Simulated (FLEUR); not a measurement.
**A series of single points on Cu**

System: Cu (Fm-3m, 1 atom in the cell).
Method: Kohn-Sham DFT of a periodic cell, revPBE, all-electron, no spin polarisation (FLEUR MaX-R8.1 (later development tree)).

The 5 runs differ only in the geometry, by an even scaling of the cell at fixed fractional positions. The structure derives from an entry of the Crystallography Open Database.

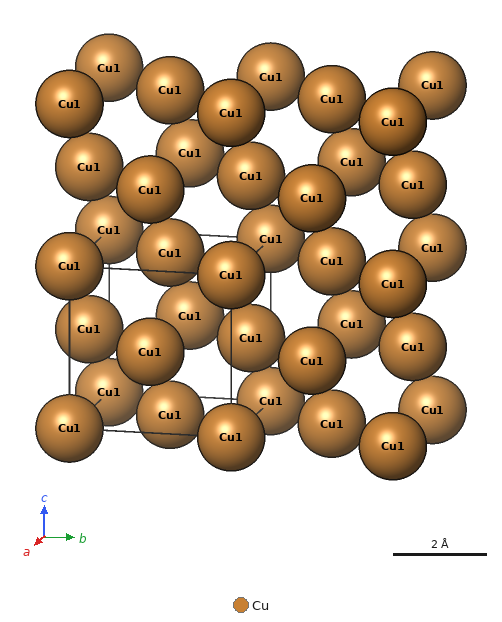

Figure 1. The structure of run 3 (spheres-only view of the cell 4 times as large as that of the calculation, set on its symmetry axes, repeated 1 × 2 × 2, seen slightly off an axis; atoms are numbered from 1 in the order of the input).

**Input of run 3**
```
<?xml version="1.0" encoding="UTF-8" standalone="no"?>
<fleurInput fleurInputVersion="0.39">
   <comment>
      Cu                                                                                                  
   </comment>
   <calculationSetup>
      <cutoffs Kmax="3.93" Gmax="12.2" GmaxXC="12.2" numbands="0"/>
      <scfLoop itmax="60" minDistance="0.00001" maxIterBroyd="15" imix="Anderson" alpha="0.05" precondParam="0.0" spinf="2.0" sdNocoIR="T"/>
      <coreElectrons ctail="T" frcor="F" kcrel="0" coretail_lmax="0"/>
      <xcFunctional name="rpbe" relativisticCorrections="F"/>
      <magnetism jspins="1"/>
      <soc l_soc="F" theta="0.0" phi="0.0" spav="F"/>
      <expertModes spex="0" secvar="F"/>
      <geometryOptimization l_f="F" forcealpha="1.0" forcemix="BFGS" epsdisp="0.00001" epsforce="0.00001"/>
      <ldaU l_linMix="F" mixParam="0.05" spinf="1.0"/>
   </calculationSetup>
   <cell>
      <bzIntegration valenceElectrons="19.0" mode="hist" fermiSmearingEnergy="0.00183747">
         <kPointListSelection listName="default-1"/>
         <!-- k-points included here -->
         <xi:include xmlns:xi="http://www.w3.org/2001/XInclude" href="kpts.xml"> </xi:include>
      </bzIntegration>
      <!-- symmetry operations included here -->
      <xi:include xmlns:xi="http://www.w3.org/2001/XInclude" href="sym.xml"> </xi:include>
      <bulkLattice scale="1.0000000000">
         <bravaisMatrix>
            <row-1>    0.0000000000000000     3.4156799702145002     3.4156799702145002</row-1>
            <row-2>    3.4156799702145002     0.0000000000000000     3.4156799702145002</row-2>
            <row-3>    3.4156799702145002     3.4156799702145002     0.0000000000000000</row-3>
         </bravaisMatrix>
      </bulkLattice>
   </cell>
   <atomSpecies>
      <species name="Copper (Cu)" element="Cu" atomicNumber="29">
         <mtSphere radius="2.19" gridPoints="741" logIncrement="0.017"/>
         <atomicCutoffs lmax="9" lnonsphr="7"/>
         <electronConfig flipSpins="F">
            <coreConfig>(1s1/2) (2s1/2) (2p1/2) (2p3/2)</coreConfig>
            <valenceConfig>(3s1/2) (3p1/2) (3p3/2) (4s1/2) (3d3/2) (3d5/2)</valenceConfig>
            <stateOccupation state="(4s1/2)" spinUp="0.500000" spinDown="0.500000"/>
         </electronConfig>
         <energyParameters s="4" p="4" d="3" f="4"/>
         <lo type="SCLO" l="0" n="3" eDeriv="0"/>
         <lo type="SCLO" l="1" n="3" eDeriv="0"/>
         <lo type="SCLO" l="1" n="3" eDeriv="1"/>
         <lo type="SCLO" l="2" n="3" eDeriv="2"/>
         <lo type="SCLO" l="3" n="4" eDeriv="2"/>
      </species>
   </atomSpecies>
   <atomGroups>
      <atomGroup species="Copper (Cu)">
         <relPos label="                   1">.0000000000 .0000000000 .0000000000</relPos>
         <force calculate="T" relaxXYZ="TTT"/>
      </atomGroup>
   </atomGroups>
   <output dos="F" band="F" slice="F">
      <checks vchk="F" cdinf="F"/>
      <bandDOS minEnergy="-.5*Htr" maxEnergy="0.5*Htr" sigma="0.015" storeEVData="T"/>
      <vacuumDOS vacdos="F" integ="F" star="F" nstars="0" locx1="0.0" locy1="0.0" locx2="0.0" locy2="0.0" nstm="0" tworkf="0.0"/>
      <unfoldingBand unfoldBand="F" supercellX="1" supercellY="1" supercellZ="1"/>
      <plotting iplot="0" polar="F">
         <plot TwoD="T" vec1="  1.0  0.0  0.0" vec2="  0.0  1.0  0.0" vec3="  0.0  0.0  1.0" zero="  0.0  0.0  0.0" file="plot"/>
      </plotting>
      <chargeDensitySlicing numkpt="0" minEigenval="0.0" maxEigenval="0.0" nnne="0" pallst="F"/>
      <specialOutput eonly="F"/>
      <moessbauerParams electricFieldGradient="T" isomerShift="T" coreHyperfine="T" valenceHyperfine="T"/>
      <magneticCircularDichroism mcd="F" energyLo="-10.0" energyUp="0.0"/>
   </output>
  <!-- We include the file relax.xml here to enable relaxations (see documentation) -->
  <xi:include xmlns:xi="http://www.w3.org/2001/XInclude" href="relax.xml"> <xi:fallback/> </xi:include>
</fleurInput>
```

Command:
```bash
inpgen -f crystal.txt -profile fastHighL; fleur_MPI
```

Lattice vectors (Å) and fractional positions of run 3:
```
   0.000000    1.807500    1.807500
   1.807500    0.000000    1.807500
   1.807500    1.807500    0.000000
Cu  0.000000  0.000000  0.000000
```

Run 4 has the same physical settings and fractional positions; its lattice vectors (Å) are:
```
   0.000000    1.831286    1.831286
   1.831286    0.000000    1.831286
   1.831286    1.831286    0.000000
```

**Results, with one run withheld**

| run | volume per atom (Å³) | free energy per atom, from the lowest run given (meV) |
| --- | --- | --- |
| 1 | 11.102 | 46.42 |
| 2 | 11.338 | 26.07 |
| 3 | 11.810 | 2.37 |
| 4 | 12.283 | ? |
| 5 | 12.519 | 0.00 |

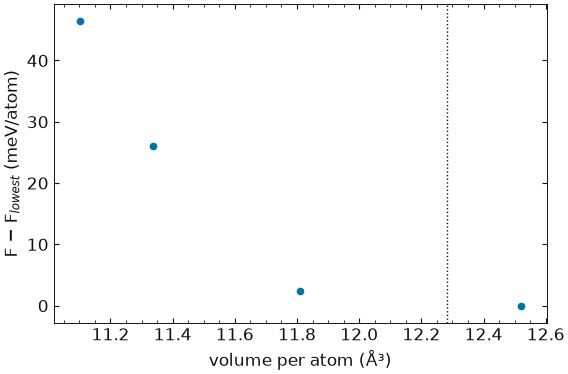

Figure 2. Free energy per atom of the runs given; the dotted line marks run 4.

Estimate the energy of run 4 from the others.

A quadratic polynomial in V^(−2/3) (the Birch–Murnaghan form), fitted to the 4 runs given, misses them by at most 0.15 meV per atom. With x = V^(−2/3) − 0.19435 Å⁻², it reads F = 7.2293 + 3752.2 x + 3.3126e+05 x² (meV per atom). At run 4 it gives −3.16 meV per atom, and the run itself gives −2.78. The fit has its minimum at 12.201 Å³ per atom, where V d²F/dV² gives 138 GPa: the bulk modulus at this level, since symmetry fixes the shape and the positions.

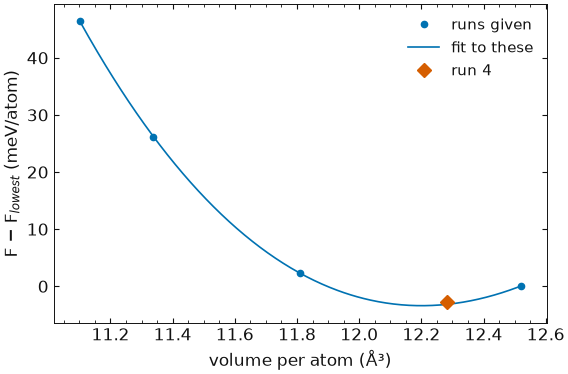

Figure 3. The fit and the withheld run.

**Output (run 4)**
```
Welcome to FLEUR        (www.flapw.de)
      MaX-Release 8.1          (www.max-centre.eu)

 ========== k-point set info ==========
 Selected k-point list: default-1
 k-point list type: mesh
 13 x 13 x 13
 Number of k points: 84

 ------------Calculation Setup---------------------------
 Number of MPI-tasks      :            1
 Number of PE/node        :            1
 Number of OMP-threads    :            1
 Most efficient MPI parallelization for:
           1           2           3           4           6           7          12          14          21          28          42          84
 Additional eigenvalue parallelization possible
 Number of basis functions:          127
 Approximate size of matrices (H+S) per k-point:         0.000 GB
 --------------------------------------------------------

 Iteration:     1   Distance:      35.09306877 me/bohr^3

 Iteration:     2   Distance:      25.66297055 me/bohr^3

 Iteration:     3   Distance:       7.50680314 me/bohr^3

 Iteration:     4   Distance:      13.36885495 me/bohr^3

 Iteration:     5   Distance:       1.26482221 me/bohr^3

 Iteration:     6   Distance:       3.20685008 me/bohr^3

 Iteration:     7   Distance:       0.12140477 me/bohr^3

 Iteration:     8   Distance:       0.62053603 me/bohr^3

 Iteration:     9   Distance:       0.02683986 me/bohr^3

 Iteration:    10   Distance:       0.01156233 me/bohr^3

 Iteration:    11   Distance:       0.00329109 me/bohr^3

 Iteration:    12   Distance:       0.00015682 me/bohr^3

 Iteration:    13   Distance:       0.00012343 me/bohr^3

 Iteration:    14   Distance:       0.00000314 me/bohr^3

 ********************************************************************
 Run finished successfully
 Stop message:
   all done
 ********************************************************************
```

Cost: 5 timed runs behind this (revPBE equation of state) needed 6.6 to 7.1 s of wall time each (median 6.9 s), on one thread of Arm Neoverse V2. The hosts were shared with other jobs.
